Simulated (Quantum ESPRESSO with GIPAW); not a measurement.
# Chemical-shift anisotropy of ¹⁹F in BaF₂

BaF₂ in the hexagonal space group P6₃/mmc. GIPAW with PBEsol, as programmed for Quantum ESPRESSO, gave the shielding tensors, with the atoms as given. The plot shows what one of the F sites, F(1), would give in a powder that doesn't spin, from the shielding tensor alone; couplings to other nuclei are left out, and 0.58 ppm of broadening is added. No reference line is used, so all values count from the isotropic shift.

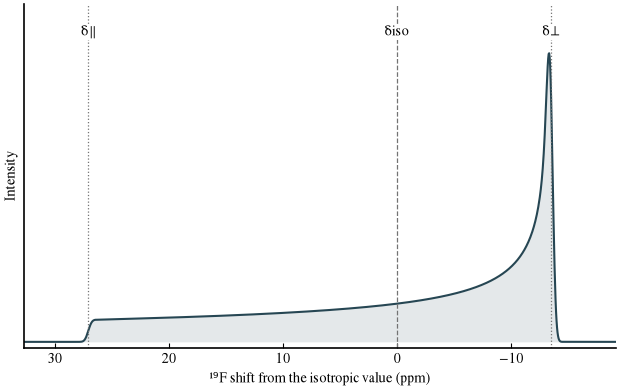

F(1) has five Ba at 2.57 to 3.11 Å. Two of the three principal shifts coincide, so the pattern has one high edge at δ⊥ = −13.5 ppm, where the field lies across the unique axis, and runs out at δ∥ = 27.0 ppm, where it lies along it. Far more crystallites have the axis across the field than along it, which is why the edge at δ⊥ is the high one. The span is 40.5 ppm and the skew −1.00. Fast spinning at the magic angle would gather all this into one line at zero, the mean of the three. BaF₂ normally takes another structure (Fm3̄m).

Values given without a source come from calculations.

Measured cost of this study's runs, whether or not they are used above (PBEsol, BaF2, 6 atoms, k-mesh 4×4×3, cutoff 55 Ry), all on 2 MPI ranks of Arm Neoverse V2, shared host:

| program | run | wall time |
| --- | --- | --- |
| Quantum ESPRESSO's pw.x | SCF | 22 s |
| Quantum ESPRESSO's gipaw.x | NMR shieldings | 3.3 min |

Each time is that of one step. Some steps read the files of earlier runs, which need not all be listed here.

[This study's Quantum ESPRESSO runs used a patched development version (8.0dev).]
